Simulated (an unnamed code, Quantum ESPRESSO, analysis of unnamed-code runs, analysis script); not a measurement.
## H_i in Be3N2 (P6_3/mmc): levels and formation energies (Quantum ESPRESSO)

Aim: transition levels and formation energies of H_i in Be3N2 (P6_3/mmc), from a cell of 120 host atoms with 1 H put in.

Calculated with Quantum ESPRESSO 7.5; Quantum ESPRESSO plane-wave DFT, PBEsol, GBRV 1.5 PBEsol potentials.

### 1. The structure

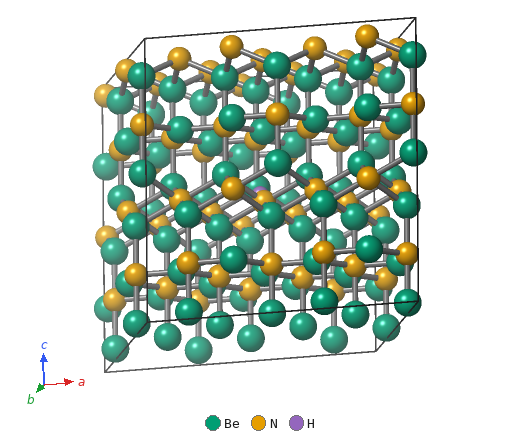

The cell as given, slightly off an axis (beryllium teal, nitrogen orange, hydrogen purple). Some periodic images of atoms are drawn too.

The cell holds 121 atoms: 72 Be, 48 N and 1 H. Its edges and angles: a = 9.834 Å, b = 9.834 Å, c = 9.713 Å, α = 90.0°, β = 90.0°, γ = 120.0°. It derives from Be3N2 (space group P6_3/mmc). Nearest the centre at fractional (0.500, 0.583, 0.539): H121 at 0.00 Å, Be94 at 0.90 Å, N112 at 0.90 Å, Be42 at 1.82 Å, Be101 at 1.82 Å, Be95 at 2.20 Å, Be6 at 2.20 Å, N54 at 2.20 Å.

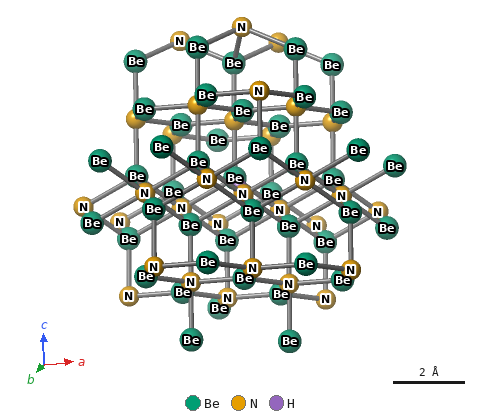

The atoms within 5 Å of the centre.

The host's dielectric constants go in as inputs: (4.54, 4.54, 5.47) along x, y and z for the electrons alone, (11.73, 11.73, 35.52) along x, y and z with the ions, from a response run on this crystal (DFPT, PBEsol, ph.x of Quantum ESPRESSO) at that run's own cell.

The cell's shortest repeat is 9.7 Å.

### 2. Quantum ESPRESSO: the charge states

Each charge needs its own total energy at its own relaxed structure. Quantum ESPRESSO starts from the structures that the unnamed code relaxed in the same cell. A uniform background keeps charged cells neutral.

Method: Quantum ESPRESSO plane-wave DFT, PBEsol, GBRV 1.5 PBEsol potentials. One state in full; the table below says how the others differ.

pw.in reads:

```
&CONTROL
  calculation = 'relax'
  prefix = 'pwscf'
  outdir = './tmp'
  pseudo_dir = './pseudo'
  tprnfor = .true.
  disk_io = 'low'
  nstep = 70
  forc_conv_thr = 0.00078
  etot_conv_thr = 0.0001
/
&SYSTEM
  ibrav = 0
  nat = 121
  ntyp = 3
  ecutwfc = 40
  ecutrho = 324
  nbnd = 269
  occupations = 'fixed'
  tot_charge = -1
  nosym = .true.
/
&ELECTRONS
  conv_thr = 1d-07
  electron_maxstep = 100
  mixing_beta = 0.5
/
&IONS
  ion_dynamics = 'bfgs'
/
ATOMIC_SPECIES
Be     9.0122 be_pbesol_v1.4.uspp.F.UPF
N     14.0070 n_pbesol_v1.2.uspp.F.UPF
H      1.0080 h_pbesol_v1.4.uspp.F.UPF
CELL_PARAMETERS angstrom
   8.5162338972    4.9168499798    0.0000000000
  -8.5162338972    4.9168499798    0.0000000000
   0.0000000000    0.0000000000    9.7126053568
ATOMIC_POSITIONS crystal
Be    -0.0012888189    0.3326225694    0.0769422666
Be     0.1662335627    0.1669559490    0.0785672397
[... 3 atom lines left out ...]
Be     0.3358373679    0.3365589441    0.5743755027
[... 35 atom lines left out ...]
Be     0.3321852381    0.5059147127    0.4221147417
[... 11 atom lines left out ...]
N      0.3263763819    0.6658501426    0.5014298753
[... 39 atom lines left out ...]
Be     0.5293284866    0.6658815123    0.5868858930
Be     0.6652089734    0.5300033644    0.5868755085
[... 4 atom lines left out ...]
Be     0.4922888726    0.8261930673    0.4219750351
Be     0.6654854458    0.6661640167    0.4134925648
[... 4 atom lines left out ...]
Be     0.4979918439    0.4986669870    0.7747242771
[... 5 atom lines left out ...]
N      0.4946153505    0.4952844810    0.4838226543
N      0.6651241833    0.8365635194    0.4840294043
[... 4 atom lines left out ...]
N      0.4954372658    0.6657513634    0.7560729593
[... 2 atom lines left out ...]
H      0.6654083097    0.6660850389    0.6299120414
K_POINTS crystal
1
0.25 0.25 0.25 1.0
```

pp_potential.in reads:

```
&INPUTPP
  prefix = 'pwscf'
  outdir = './tmp'
  filplot = 'potential.dat'
  plot_num = 11
/
&PLOT
  nfile = 1
  filepp(1) = 'potential.dat'
  iflag = 3
  output_format = 6
  fileout = 'potential.cube'
/
```

Run with:

```bash
> OMP_NUM_THREADS=1 mpirun -n 4 pw.x -in pw.in > pw.out
> OMP_NUM_THREADS=1 mpirun -n 4 pp.x -in pp_potential.in > pp_potential.out
```

What it wrote:

```text
[shortened: banners, details of potentials and solvers, and blank lines are left out]
     one sub-group per band group will be used
     scalapack distributed-memory algorithm (size of sub-group:  2*  2 procs)
     bravais-lattice index     =            0
     lattice parameter (alat)  =      18.5830  a.u.
     unit-cell volume          =    5489.0461 (a.u.)^3
     number of atoms/cell      =          121
     number of atomic types    =            3
     number of electrons       =       530.00
     number of Kohn-Sham states=          269
     kinetic-energy cutoff     =      40.0000  Ry
     charge density cutoff     =     324.0000  Ry
     scf convergence threshold =      1.0E-07
     mixing beta               =       0.5000
     number of iterations used =            8  plain     mixing
     energy convergence thresh.=      1.0E-04
     force convergence thresh. =      7.8E-04
     Exchange-correlation= SLA  PW   PSX  PSC
                           (   1   4  10   8   0   0   0)
     nstep                     =           70
     crystal axes: (cart. coord. in units of alat)
               a(1) = (   0.866025   0.500000   0.000000 )
               a(2) = (  -0.866025   0.500000   0.000000 )
               a(3) = (   0.000000   0.000000   0.987686 )
     PseudoPot. # 1 for Be read from file:
     be_pbesol_v1.4.uspp.F.UPF
     Pseudo is Ultrasoft, Zval =  4.0
[...]
PseudoPot. # 2 for N  read from file:
     n_pbesol_v1.2.uspp.F.UPF
     Pseudo is Ultrasoft + core correction, Zval =  5.0
     PseudoPot. # 3 for H  read from file:
     h_pbesol_v1.4.uspp.F.UPF
     Pseudo is Ultrasoft, Zval =  1.0
     atomic species   valence    mass     pseudopotential
[...]
Forces acting on atoms (cartesian axes, Ry/au):
     atom    1 type  1   force =    -0.00003396   -0.00002240   -0.00011253
[...]
Total force =     0.003818     Total SCF correction =     0.000188
[...]
number of scf cycles    =   1
     number of bfgs steps    =   0
     energy             new  =   -2997.6795014369 Ry
     new trust radius        =       0.0012798559 bohr
[...]
ATOMIC_POSITIONS (crystal)
Be              -0.0012910796        0.3326224190        0.0769361355
[...]
Self-consistent Calculation
     iteration #  1     ecut=    40.00 Ry     beta= 0.50
     total energy              =   -2997.67951207 Ry
     estimated scf accuracy    <       0.00000229 Ry
     iteration #  2     ecut=    40.00 Ry     beta= 0.50
     total energy              =   -2997.67951257 Ry
     estimated scf accuracy    <       0.00000080 Ry
     iteration #  3     ecut=    40.00 Ry     beta= 0.50
[...]
k = 0.0000 0.5000 0.2531 ( 23448 PWs)   bands (ev):
   -89.3140 -89.2630 -89.2629 -89.2616 -89.2615 -89.2613 -89.2611 -89.2515
[...]
highest occupied, lowest unoccupied level (ev):     8.7768   12.6938
!    total energy              =   -2997.67951272 Ry
     estimated scf accuracy    <       0.00000003 Ry
[...]
convergence has been achieved in   3 iterations
     Forces acting on atoms (cartesian axes, Ry/au):
     atom    1 type  1   force =    -0.00001924   -0.00001848   -0.00004857
[...]
Total force =     0.002372     Total SCF correction =     0.000460
[...]
bfgs converged in   2 scf cycles and   1 bfgs steps
[...]
End of BFGS Geometry Optimization
     Final energy             =   -2997.6795127194 Ry
[...]
ATOMIC_POSITIONS (crystal)
Be              -0.0012910796        0.3326224190        0.0769361355
[...]
JOB DONE.
```

It took 2 min on 4 MPI ranks of Intel Xeon 6975P-C (Granite Rapids), shared host; peak memory 3.7 GiB; 7.9 min of CPU time.

The runs, on 4 MPI ranks of Intel Xeon 6975P-C (Granite Rapids), shared host:

```tsv
charge	moment held (μB)	k-points	occupations	outcome	force calls	largest force component (eV/Å)	time
−1	no spin	one point at (¼, ¼, ¼)	fixed	converged	2	0.018	2 min
+1	no spin	one point at (¼, ¼, ¼)	0.01 eV wide	converged	6	0.015	5.2 min
0	1	one point at (¼, ¼, ¼)	fixed	converged	1	0.017	3.7 min
```

### 3. Corrections and levels

A charged cell interacts with its periodic copies and the background. The energy of a point charge, screened by the host's static dielectric constant, removes the leading part. The potential at far atoms (Gaussian weight of 0.7 Å), less the host's and less the model's, gives a shift, which enters times the charge.

The host is the defect-free supercell at the same k-points; band edges come from the unit cell, dense mesh. Chemical potentials: Be (hcp), H (H2 molecule) and N (N2 molecule), in the same program.

Quantum ESPRESSO, by state, in eV:

```tsv
charge	moment (μB)	energy over the host, electrons at the valence top	point-charge term	shift at far sites	its spread	correction
−1	0	-11.251	0.119	0.030	0.075	0.089
+1	0	-15.916	0.119	-0.026	0.092	0.094
0	1	-12.409	0.000	0.010	0.036	0.000
```

Potentials at atomic sites for charge −1, some of the atoms:

```tsv
atom	distance from the model charge, at the starting site (Å)	potential less the host's (eV)	point-charge model (eV)
Be94	0.850	0.267	0.690
N118	2.265	0.053	0.256
N23	2.988	0.016	0.005
Be65	3.545	0.151	-0.029
Be108	3.730	-0.104	-0.005
Be105	3.987	0.000	-0.009
Be9	4.315	-0.206	0.024
N88	4.576	0.037	-0.049
Be33	4.701	-0.008	0.064
N58	4.975	0.051	-0.057
Be61	5.101	-0.009	0.006
N111	5.311	-0.078	-0.018
Be67	5.513	0.087	-0.052
N27	5.845	-0.022	-0.064
Be1	6.196	0.041	-0.059
```

Levels between the charges obtained, the lowest state of each, in eV from the valence top:

```tsv
level	corrected	uncorrected
(+1/0)	3.413	3.507
(0/−1)	1.247	1.158
```

Limit set by the element alone; other compounds of these elements are not counted. Chemical potentials from the elements' reference states: Be 0.00 eV, N -2.88 eV, H 0.00 eV. Formation energies (Be-rich), with the Fermi level at the valence top and at the conduction bottom (gap 3.24 eV):

```tsv
charge	at valence top (eV)	at conduction bottom (eV)	correction included (eV)
+1	-0.23	3.01	0.09
0	3.18	3.18	0.00
−1	4.43	1.19	0.09
```

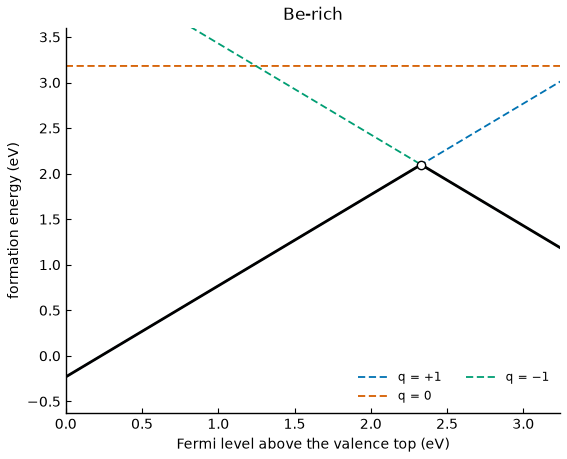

Formation energy against Fermi level; the thick line follows the lowest charge state and circles mark the transition levels.

Limit set by the element alone; other compounds of these elements are not counted. Chemical potentials from the elements' reference states: N 0.00 eV, Be -1.92 eV, H 0.00 eV. Formation energy by charge state (N-rich; gap 3.24 eV):

```tsv
charge	at valence top (eV)	at conduction bottom (eV)	correction included (eV)
+1	-0.23	3.01	0.09
0	3.18	3.18	0.00
−1	4.43	1.19	0.09
```

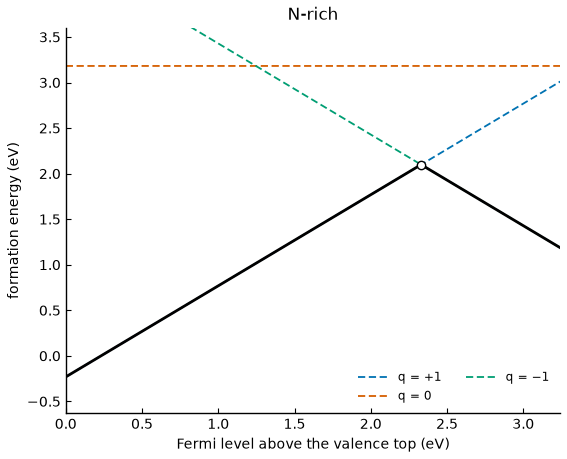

Formation energy against Fermi level; the thick line follows the lowest charge state and circles mark the transition levels.

### 4. Results

| Quantity | Value |
| --- | --- |
| gap of the host | 3.24 eV |
| level (plus 1/minus 1) | 2.33 eV above the valence top |
| formation energy at charge plus 1, Fermi level at the valence top, the exchanged atoms from their elements | -0.23 eV |

With Quantum ESPRESSO, H_i has (+1/−1) at 2.33 eV above the valence top, in a gap of 3.24 eV (charges −1 to +1 were run). The largest correction, 0.094 eV at charge +1, is 0.119 eV from the point charge and -0.025 eV from the shift. Of the steps between neighbouring charges, (+1/0) (3.41 eV) lies outside the gap. Where such a step puts a carrier into a host band, it costs more at these k-points than at the band edge (no band-filling term is applied), and its value means little; where the carrier stays bound, the too small gap or a large relaxation puts the step outside. The step into charge 0 lies higher than the step out of it, so by these energies that charge is never the lowest (negative-U order). The largest move off an ideal site is 1.7 Å at charge −1 and 2.6 Å at +1; each charge was relaxed from one start, so a lower structure may have been missed. The added atom ends up to 2.6 Å from its starting site, where the model charge stands; other sites weren't tried, so a charge may sit in a place that isn't its lowest. Under Be-rich conditions the lowest formation energy of the charges run is negative for Fermi levels from 0.00 to 0.23 eV. Under N-rich conditions the lowest formation energy of the charges run is negative for Fermi levels from 0.00 to 0.23 eV. The foreign element is taken from its own standard phase; compounds that it forms with the host's elements would lower its chemical potential, for oxides and fluorides by several eV, and raise these energies as much, so the negative values may come from the reference alone. The elemental reference is the H2 molecule, taken at 0 K, with no correction of the binding and no zero-point energy. Keep in mind: one k-point off the zone centre stands for the whole zone; the host was not tested for a distortion of lower energy; PBEsol makes the gap too small and tends to spread out bound carriers.

[Logs are printed without paths, hosts, clocks, repeated set-up lines and the standing remarks that a program may print on its own settings, such as how far it seeks lower states.]

[Hosts, paths, dates, database ids (printed as entryN), source tags and the programs' standing remarks are cut or masked in the printed files.]

[Where a table of states has a column of steps, it counts the stored structures, which are thinned; the runs took as many ionic steps or more.]

[For some hosts the program warned that the k-mesh of the response run may be too coarse for force constants and the static dielectric constant; such warnings are not shown here.]
